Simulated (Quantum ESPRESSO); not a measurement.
## GaAs: band edges against volume

How do the gap and the masses of GaAs follow its volume? The cell was relaxed beforehand at this level; its volume lies 0.1 % over that of the starting entry.

Main program and level: Quantum ESPRESSO 7.5; DFT PBEsol, scalar-relativistic, plane waves, GBRV ultrasoft pseudopotentials.

### 1. The starting structure

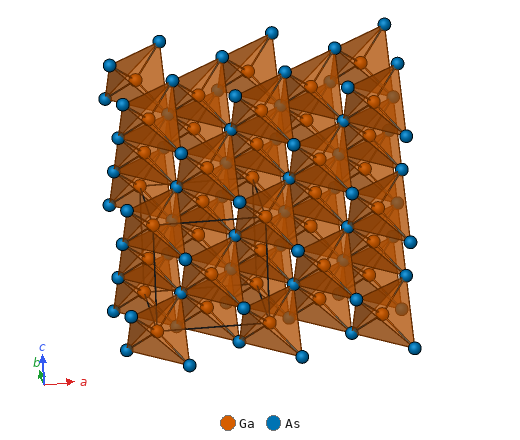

The starting structure, seen slightly off an axis (gallium orange, arsenic blue). 2×1×2 cells are drawn. This picture shows the conventional cell, with its axes. Some periodic images of atoms are drawn too.

### 2. Ground state

The ground state of the cell from which the strained cells are made.

The input, scf.in:

```
&control
   calculation = 'scf'
   prefix = 'x'
   outdir = './tmp'
   pseudo_dir = './pseudo'
   tprnfor = .true.
   tstress = .true.
/
&system
   ibrav = 0
   nat = 2
   ntyp = 2
   ecutwfc = 45.0
   ecutrho = 270.0
   occupations = 'fixed'
   nbnd = 14
/
&electrons
   conv_thr = 1.0d-12
   mixing_beta = 0.7
   electron_maxstep = 100
/
ATOMIC_SPECIES
 Ga     69.7230  Ga.upf
 As     74.9216  As.upf
CELL_PARAMETERS angstrom
     0.000000000    2.827778024    2.827778024
     2.827778024    0.000000000    2.827778024
     2.827778024    2.827778024    0.000000000
ATOMIC_POSITIONS crystal
 Ga     0.000000000   0.000000000   0.000000000
 As     0.750000000   0.750000000   0.750000000
K_POINTS automatic
 8 8 8 0 0 0
```

Run with:

```bash
$ OMP_NUM_THREADS=1 mpirun -n 4 pw.x -nk 4 -in scf.in > scf.out
```

The log of the run:

```text
Program PWSCF v.7.5

     This program is part of the open-source Quantum ESPRESSO suite
     for quantum simulation of materials; please cite
         "P. Giannozzi et al., J. Phys.:Condens. Matter 21 395502 (2009);
         "P. Giannozzi et al., J. Phys.:Condens. Matter 29 465901 (2017);
         "P. Giannozzi et al., J. Chem. Phys. 152 154105 (2020);
     in publications or presentations arising from this work. More details at

     Message from routine setup:
[...]
Total force =     0.000000     Total SCF correction =     0.000000

     Computing stress (Cartesian axis) and pressure

          total   stress  (Ry/bohr**3)                   (kbar)     P=        0.01
[...]
-0.00000000   0.00000006  -0.00000000           -0.00        0.01       -0.00
  -0.00000000  -0.00000000   0.00000006           -0.00       -0.00        0.01

     Writing all to output data dir ./tmp/x.save/ :
     XML data file, charge density, pseudopotentials, collected wavefunctions

   JOB DONE.
[key lines of the parts left out:]
!    total energy              =    -455.02105003 Ry
convergence has been achieved in  16 iterations
```

Run time: 13 s. Hardware: 4 MPI ranks of Intel Xeon at 2.70GHz, shared host; peak memory 0.08 GiB.

This step gave:

```yaml
free_energy: -6190.8768 eV
energy_per_atom: -3095.4384 eV
volume_per_atom: 22.61 Å³
pressure: 0.001 GPa
gap_on_the_ground_state_mesh: 0.4428 eV
```

At this level the gap is 0.44 eV on the k-mesh of the self-consistent run, which can miss the band edges.

### 3. Cell, V/V0 = 1

The unstrained member of the series.

Changes to scf.in since step 2:

```diff
@@ -14,7 +14,8 @@
    ecutrho = 270.0
-   occupations = 'fixed'
-   nbnd = 14
+   occupations = 'smearing'
+   smearing = 'gaussian'
+   degauss = 0.001
 /
 &electrons
-   conv_thr = 1.0d-12
+   conv_thr = 1.0d-10
    mixing_beta = 0.7
```

The log of the run:

```text
[banner, memory and clock lines left out]
Program PWSCF v.7.5

     Message from routine setup:
     using ibrav=0 with symmetry is DISCOURAGED, use correct ibrav instead

     G-vector sticks info

     bravais-lattice index     =            0
     lattice parameter (alat)  =       7.5572  a.u.
     unit-cell volume          =     305.1845 (a.u.)^3
     number of atoms/cell      =            2
     number of atomic types    =            2
[...]
Total force =     0.000000     Total SCF correction =     0.000000

     Computing stress (Cartesian axis) and pressure

          total   stress  (Ry/bohr**3)                   (kbar)     P=        0.16
   0.00000108  -0.00000000  -0.00000000            0.16       -0.00       -0.00
  -0.00000000   0.00000108  -0.00000000           -0.00        0.16       -0.00
  -0.00000000  -0.00000000   0.00000108           -0.00       -0.00        0.16

     XML data file, charge density, pseudopotentials, collected wavefunctions
[key lines of the parts left out:]
!    total energy              =    -455.02105003 Ry
the Fermi energy is     7.2237 ev
convergence has been achieved in  12 iterations
```

Run time: 12 s. Hardware: 4 MPI ranks; peak memory 0.08 GiB; 48 s of CPU time.

The pressure is 0.02 GPa.

The run ends at a pressure of 0.02 GPa.

### 4. Band edges, V/V0 = 1

Central differences along 13 directions give the curvature at each extremum. Two step lengths are used, which the caption names.

The input, bands.in:

```
&control
  verbosity = 'high'
   calculation = 'bands'
   prefix = 'x'
   outdir = './tmp'
   pseudo_dir = './pseudo'
/
&system
  nbnd = 20
   ibrav = 0
   nat = 2
   ntyp = 2
   ecutwfc = 45.0
   ecutrho = 270.0
   occupations = 'smearing'
   smearing = 'gaussian'
   degauss = 0.001
/
&electrons
  diago_full_acc = .true.
  diago_thr_init = 1.0d-9
   conv_thr = 1.0d-10
   mixing_beta = 0.7
   electron_maxstep = 100
/
ATOMIC_SPECIES
 Ga     69.7230  Ga.upf
 As     74.9216  As.upf
CELL_PARAMETERS angstrom
     0.000000000    2.827778024    2.827778024
     2.827778024    0.000000000    2.827778024
     2.827778024    2.827778024    0.000000000
ATOMIC_POSITIONS crystal
 Ga     0.000000000   0.000000000   0.000000000
 As     0.750000000   0.750000000   0.750000000
K_POINTS crystal
 212
   0.000000000  0.000000000  0.000000000 1
   0.000000000  0.003600439  0.003600439 1
   0.003600439  0.000000000  0.003600439 1
   0.003600439  0.003600439  0.000000000 1
   0.002545895  0.002545895  0.005091789 1
  -0.002545895  0.002545895  0.000000000 1
   0.002545895  0.005091789  0.002545895 1
  -0.002545895  0.000000000  0.002545895 1
      [... 204 more points cut here ...]
```

Run with:

```bash
$ OMP_NUM_THREADS=1 mpirun -n 4 pw.x -nk 4 -in bands.in > bands.out
```

The log of the run:

```text
[banner, memory and clock lines left out]
Program PWSCF v.7.5

     Atomic positions and unit cell read from directory:
     ./tmp/x.save/

     Message from routine setup:
     using ibrav=0 with symmetry is DISCOURAGED, use correct ibrav instead

     G-vector sticks info

     bravais-lattice index     =            0
     lattice parameter (alat)  =       7.5572  a.u.
     unit-cell volume          =     305.1845 (a.u.)^3
     number of atoms/cell      =            2
     number of atomic types    =            2
     number of electrons       =        24.00
[...]
14.5786  17.2717  17.2769  18.6274

          k =-0.0000 0.0051 0.0000 (  1471 PWs)   bands (ev):

[...]
14.5786  17.2717  17.2769  18.6274

          k =-0.0000-0.0000 0.0051 (  1471 PWs)   bands (ev):

[...]
14.5786  17.2717  17.2769  18.6274

     [... levels at further points cut ...]
          k = 0.0110-0.0110-0.0110 (  1471 PWs)   bands (ev):

   -86.9806 -86.9806 -86.9806  -7.5943  -7.5940  -7.5940  -7.5136  -7.5136
    -5.6029   7.0276   7.1406   7.1406   7.6930  10.8465  10.8501  10.8501
    14.5957  17.2438  17.2438  18.6072

     XML data file, pseudopotentials, collected wavefunctions
```

Run time: 42 s. Hardware: 4 MPI ranks; peak memory 0.08 GiB; 2.8 min of CPU time.

Principal masses from central differences at 0.008 and 0.03 1/Å; none where several bands meet, where no mass tensor could be fitted or where the gap at the point is too small for a parabola; 0.04 and 0.08 1/Å away from Γ, extrapolated to zero step, since the plane-wave count jumps with k. Band extrema:

```
      band     point  k1      k2      k3  valleys in the zone  degeneracy  E - E_VBM (eV)  direct gap there (eV)  m1 (m_e)  m2 (m_e)  m3 (m_e)  DOS mass of one valley (m_e)  conductivity mass (m_e)  non-parabolicity (1/eV)
conduction         Γ   0       0       0                    1           1          0.4428                 0.4428    0.0262    0.0262    0.0262                        0.0262                   0.0262                      2.2
conduction         L   0       0     0.5                    4           1           0.924                  2.069    0.0991    0.0991      1.67                         0.254                    0.144                     0.35
conduction  Γ-X 0.86   0  0.4314  0.4314                    6           1            1.31                  3.923     0.214     0.214      1.12                         0.371                    0.293                        -
   valence         Γ   0       0       0                    1           3               0                 0.4428         -         -         -                             -                        -                        -
```

The gap is 0.443 eV. Spin–orbit coupling, left out, would remix the top valence bands.

### 5. Cell, V/V0 = 0.98

The volume is imposed; shape and ions relax where symmetry leaves them free.

The cell differs from the one that the last finished run ended in (a 3.999 → 3.972 Å, b 3.999 → 3.972 Å, c 3.999 → 3.972 Å).

Changes to scf.in since step 3:

```diff
@@ -27,5 +27,5 @@
 CELL_PARAMETERS angstrom
-     0.000000000    2.827778024    2.827778024
-     2.827778024    0.000000000    2.827778024
-     2.827778024    2.827778024    0.000000000
+     0.000000000    2.808799076    2.808799076
+     2.808799076    0.000000000    2.808799076
+     2.808799076    2.808799076    0.000000000
 ATOMIC_POSITIONS crystal
```

Run with:

```bash
$ OMP_NUM_THREADS=1 mpirun -n 4 pw.x -nk 4 -in scf.in > scf.out
```

The log of the run:

```text
[banner, memory and clock lines left out]
Program PWSCF v.7.5

     Message from routine setup:
     using ibrav=0 with symmetry is DISCOURAGED, use correct ibrav instead

     G-vector sticks info

     bravais-lattice index     =            0
     lattice parameter (alat)  =       7.5064  a.u.
     unit-cell volume          =     299.0809 (a.u.)^3
     number of atoms/cell      =            2
     number of atomic types    =            2
[...]
Total force =     0.000000     Total SCF correction =     0.000000

     Computing stress (Cartesian axis) and pressure

          total   stress  (Ry/bohr**3)                   (kbar)     P=       15.24
   0.00010358  -0.00000000   0.00000000           15.24       -0.00        0.00
  -0.00000000   0.00010358   0.00000000           -0.00       15.24        0.00
   0.00000000   0.00000000   0.00010358            0.00        0.00       15.24

     XML data file, charge density, pseudopotentials, collected wavefunctions
[key lines of the parts left out:]
!    total energy              =    -455.02056383 Ry
the Fermi energy is     7.6281 ev
convergence has been achieved in  12 iterations
```

The job ended after 12 s (4 MPI ranks; peak memory 0.15 GiB).

The pressure is 1.52 GPa.

The run ends at a pressure of 1.52 GPa.

### 6. Band edges, V/V0 = 0.98

The input, bands.in:

```
&control
  verbosity = 'high'
   calculation = 'bands'
   prefix = 'x'
   outdir = './tmp'
   pseudo_dir = './pseudo'
/
&system
  nbnd = 20
   ibrav = 0
   nat = 2
   ntyp = 2
   ecutwfc = 45.0
   ecutrho = 270.0
   occupations = 'smearing'
   smearing = 'gaussian'
   degauss = 0.001
/
&electrons
  diago_full_acc = .true.
  diago_thr_init = 1.0d-9
   conv_thr = 1.0d-10
   mixing_beta = 0.7
   electron_maxstep = 100
/
ATOMIC_SPECIES
 Ga     69.7230  Ga.upf
 As     74.9216  As.upf
CELL_PARAMETERS angstrom
     0.000000000    2.808799076    2.808799076
     2.808799076    0.000000000    2.808799076
     2.808799076    2.808799076    0.000000000
ATOMIC_POSITIONS crystal
 Ga     0.000000000   0.000000000   0.000000000
 As     0.750000000   0.750000000   0.750000000
K_POINTS crystal
 159
   0.000000000  0.000000000  0.000000000 1
   0.000000000  0.003576274  0.003576274 1
   0.003576274  0.000000000  0.003576274 1
   0.003576274  0.003576274  0.000000000 1
   0.002528808  0.002528808  0.005057615 1
  -0.002528808  0.002528808  0.000000000 1
   0.002528808  0.005057615  0.002528808 1
  -0.002528808  0.000000000  0.002528808 1
      [... 151 more points cut here ...]
```

Run with:

```bash
$ OMP_NUM_THREADS=1 mpirun -n 4 pw.x -nk 4 -in bands.in > bands.out
```

The log of the run:

```text
[banner, memory and clock lines left out]
Program PWSCF v.7.5

     Atomic positions and unit cell read from directory:
     ./tmp/x.save/

     Message from routine setup:
     using ibrav=0 with symmetry is DISCOURAGED, use correct ibrav instead

     G-vector sticks info

     bravais-lattice index     =            0
     lattice parameter (alat)  =       7.5064  a.u.
     unit-cell volume          =     299.0809 (a.u.)^3
     number of atoms/cell      =            2
     number of atomic types    =            2
     number of electrons       =        24.00
[...]
14.9045  17.5828  17.5881  18.9373

          k =-0.0000 0.0051 0.0000 (  1471 PWs)   bands (ev):

[...]
14.9045  17.5828  17.5881  18.9373

          k =-0.0000-0.0000 0.0051 (  1471 PWs)   bands (ev):

[...]
14.9045  17.5828  17.5881  18.9373

     [... levels at further points cut ...]
          k = 0.0110-0.0110-0.0110 (  1468 PWs)   bands (ev):

   -86.7496 -86.7496 -86.7496  -7.3717  -7.3714  -7.3714  -7.2858  -7.2858
    -5.4913   7.3050   7.3998   7.3998   8.0854  11.1108  11.1142  11.1142
    14.9215  17.5543  17.5543  18.9172

     XML data file, pseudopotentials, collected wavefunctions
```

Wall time 31 s (4 MPI ranks); peak memory 0.15 GiB; 2.1 min of CPU time.

Principal masses from central differences at 0.008 and 0.03 1/Å; none where several bands meet, where no mass tensor could be fitted or where the gap at the point is too small for a parabola; 0.04 and 0.08 1/Å away from Γ, extrapolated to zero step, since the plane-wave count jumps with k. Band extrema:

```csv
band,point,k1,k2,k3,valleys in the zone,degeneracy,E - E_VBM (eV),direct gap there (eV),m1 (m_e),m2 (m_e),m3 (m_e),DOS mass of one valley (m_e),conductivity mass (m_e),non-parabolicity (1/eV)
conduction,Γ,0,0,0,1,1,0.5943,0.5943,0.0341,0.0341,0.0341,0.0341,0.0341,1.7
conduction,L,0,0.5,0,4,1,0.9801,2.156,0.1,0.1,1.68,0.257,0.146,0.34
valence,Γ,0,0,0,1,3,0,0.5943,-,-,-,-,-,-
```

The gap is 0.594 eV, +152 meV against the first member of the series.

### 7. Cell, V/V0 = 1.02

The cell differs from the one that the last finished run ended in (a 3.972 → 4.026 Å, b 3.972 → 4.026 Å, c 3.972 → 4.026 Å).

Changes to scf.in since step 5:

```diff
@@ -27,5 +27,5 @@
 CELL_PARAMETERS angstrom
-     0.000000000    2.808799076    2.808799076
-     2.808799076    0.000000000    2.808799076
-     2.808799076    2.808799076    0.000000000
+     0.000000000    2.846505577    2.846505577
+     2.846505577    0.000000000    2.846505577
+     2.846505577    2.846505577    0.000000000
 ATOMIC_POSITIONS crystal
```

Run with:

```bash
$ OMP_NUM_THREADS=1 mpirun -n 4 pw.x -nk 4 -in scf.in > scf.out
```

The log of the run:

```text
[banner, memory and clock lines left out]
Program PWSCF v.7.5

     Message from routine setup:
     using ibrav=0 with symmetry is DISCOURAGED, use correct ibrav instead

     G-vector sticks info

     bravais-lattice index     =            0
     lattice parameter (alat)  =       7.6072  a.u.
     unit-cell volume          =     311.2882 (a.u.)^3
     number of atoms/cell      =            2
     number of atomic types    =            2
[...]
Total force =     0.000000     Total SCF correction =     0.000000

     Computing stress (Cartesian axis) and pressure

          total   stress  (Ry/bohr**3)                   (kbar)     P=      -13.27
  -0.00009021  -0.00000000   0.00000000          -13.27       -0.00        0.00
  -0.00000000  -0.00009021   0.00000000           -0.00      -13.27        0.00
   0.00000000   0.00000000  -0.00009021            0.00        0.00      -13.27

     XML data file, charge density, pseudopotentials, collected wavefunctions
[key lines of the parts left out:]
!    total energy              =    -455.02093926 Ry
the Fermi energy is     7.0380 ev
convergence has been achieved in  12 iterations
```

The job ended after 13 s (4 MPI ranks; peak memory 0.16 GiB).

The pressure is -1.33 GPa.

The run ends at a pressure of -1.33 GPa.

### 8. Band edges, V/V0 = 1.02

The input, bands.in:

```
&control
  verbosity = 'high'
   calculation = 'bands'
   prefix = 'x'
   outdir = './tmp'
   pseudo_dir = './pseudo'
/
&system
  nbnd = 20
   ibrav = 0
   nat = 2
   ntyp = 2
   ecutwfc = 45.0
   ecutrho = 270.0
   occupations = 'smearing'
   smearing = 'gaussian'
   degauss = 0.001
/
&electrons
  diago_full_acc = .true.
  diago_thr_init = 1.0d-9
   conv_thr = 1.0d-10
   mixing_beta = 0.7
   electron_maxstep = 100
/
ATOMIC_SPECIES
 Ga     69.7230  Ga.upf
 As     74.9216  As.upf
CELL_PARAMETERS angstrom
     0.000000000    2.846505577    2.846505577
     2.846505577    0.000000000    2.846505577
     2.846505577    2.846505577    0.000000000
ATOMIC_POSITIONS crystal
 Ga     0.000000000   0.000000000   0.000000000
 As     0.750000000   0.750000000   0.750000000
K_POINTS crystal
 159
   0.000000000  0.000000000  0.000000000 1
   0.000000000  0.003624283  0.003624283 1
   0.003624283  0.000000000  0.003624283 1
   0.003624283  0.003624283  0.000000000 1
   0.002562755  0.002562755  0.005125511 1
  -0.002562755  0.002562755  0.000000000 1
   0.002562755  0.005125511  0.002562755 1
  -0.002562755  0.000000000  0.002562755 1
      [... 151 more points cut here ...]
```

Run with:

```bash
$ OMP_NUM_THREADS=1 mpirun -n 4 pw.x -nk 4 -in bands.in > bands.out
```

The log of the run:

```text
[banner, memory and clock lines left out]
Program PWSCF v.7.5

     Atomic positions and unit cell read from directory:
     ./tmp/x.save/

     Message from routine setup:
     using ibrav=0 with symmetry is DISCOURAGED, use correct ibrav instead

     G-vector sticks info

     bravais-lattice index     =            0
     lattice parameter (alat)  =       7.6072  a.u.
     unit-cell volume          =     311.2882 (a.u.)^3
     number of atoms/cell      =            2
     number of atomic types    =            2
     number of electrons       =        24.00
[...]
14.2654  16.9721  16.9773  18.3284

          k =-0.0000 0.0051 0.0000 (  1603 PWs)   bands (ev):

[...]
14.2654  16.9721  16.9773  18.3284

          k =-0.0000-0.0000 0.0051 (  1603 PWs)   bands (ev):

[...]
14.2654  16.9721  16.9773  18.3284

     [... levels at further points cut ...]
          k = 0.0111-0.0111-0.0111 (  1606 PWs)   bands (ev):

   -87.2055 -87.2053 -87.2053  -7.8097  -7.8094  -7.8094  -7.7338  -7.7338
    -5.7108   6.7530   6.8919   6.8919   7.3239  10.5920  10.5958  10.5958
    14.2824  16.9447  16.9447  18.3083

     XML data file, pseudopotentials, collected wavefunctions
```

Run time: 34 s. Hardware: 4 MPI ranks; peak memory 0.16 GiB.

Principal masses from central differences at 0.008 and 0.03 1/Å; none where several bands meet, where no mass tensor could be fitted or where the gap at the point is too small for a parabola; 0.04 and 0.08 1/Å away from Γ, extrapolated to zero step, since the plane-wave count jumps with k. Band extrema:

| band | point | k1 | k2 | k3 | valleys in the zone | degeneracy | E - E_VBM (eV) | direct gap there (eV) | m1 (m_e) | m2 (m_e) | m3 (m_e) | DOS mass of one valley (m_e) | conductivity mass (m_e) | non-parabolicity (1/eV) |
| --- | --- | --- | --- | --- | --- | --- | --- | --- | --- | --- | --- | --- | --- | --- |
| conduction | Γ | 0 | 0 | 0 | 1 | 1 | 0.2964 | 0.2964 | 0.0183 | 0.0183 | 0.0183 | 0.0183 | 0.0183 | 3.1 |
| conduction | L | 0 | 0.5 | 0 | 4 | 1 | 0.8701 | 1.985 | 0.0978 | 0.0978 | 1.66 | 0.252 | 0.142 | 0.37 |
| valence | Γ | 0 | 0 | 0 | 1 | 3 | 0 | 0.2964 | - | - | - | - | - | - |

The gap is 0.296 eV, -146 meV against the first member of the series.

### 9. Cell, V/V0 = 0.96

The cell differs from the one that the last finished run ended in (a 4.026 → 3.945 Å, b 4.026 → 3.945 Å, c 4.026 → 3.945 Å).

Changes to scf.in since step 7:

```diff
@@ -27,5 +27,5 @@
 CELL_PARAMETERS angstrom
-     0.000000000    2.846505577    2.846505577
-     2.846505577    0.000000000    2.846505577
-     2.846505577    2.846505577    0.000000000
+     0.000000000    2.789560123    2.789560123
+     2.789560123    0.000000000    2.789560123
+     2.789560123    2.789560123    0.000000000
 ATOMIC_POSITIONS crystal
```

Run with:

```bash
$ OMP_NUM_THREADS=1 mpirun -n 4 pw.x -nk 4 -in scf.in > scf.out
```

The log of the run:

```text
[banner, memory and clock lines left out]
Program PWSCF v.7.5

     Message from routine setup:
     using ibrav=0 with symmetry is DISCOURAGED, use correct ibrav instead

     G-vector sticks info

     bravais-lattice index     =            0
     lattice parameter (alat)  =       7.4550  a.u.
     unit-cell volume          =     292.9772 (a.u.)^3
     number of atoms/cell      =            2
     number of atomic types    =            2
[...]
Total force =     0.000000     Total SCF correction =     0.000000

     Computing stress (Cartesian axis) and pressure

          total   stress  (Ry/bohr**3)                   (kbar)     P=       32.06
   0.00021792   0.00000000  -0.00000000           32.06        0.00       -0.00
   0.00000000   0.00021792   0.00000000            0.00       32.06        0.00
  -0.00000000   0.00000000   0.00021792           -0.00        0.00       32.06

     XML data file, charge density, pseudopotentials, collected wavefunctions
[key lines of the parts left out:]
!    total energy              =    -455.01941633 Ry
the Fermi energy is     8.0480 ev
convergence has been achieved in  12 iterations
```

Run time: 9.7 s. Hardware: 4 MPI ranks; peak memory 0.16 GiB; 37 s of CPU time.

The pressure is 3.21 GPa.

The run ends at a pressure of 3.21 GPa.

(Continued in part 2 of 3.)

[Launcher and loader lines and one remark on files are left out of these logs.]

[Logs are printed without paths, hosts, clocks, repeated set-up lines and the standing remarks that a program may print on its own settings, such as how far it seeks lower states.]

[Hosts, paths, dates, database ids (printed as entryN), source tags and the programs' standing remarks are cut or masked in the printed files.]
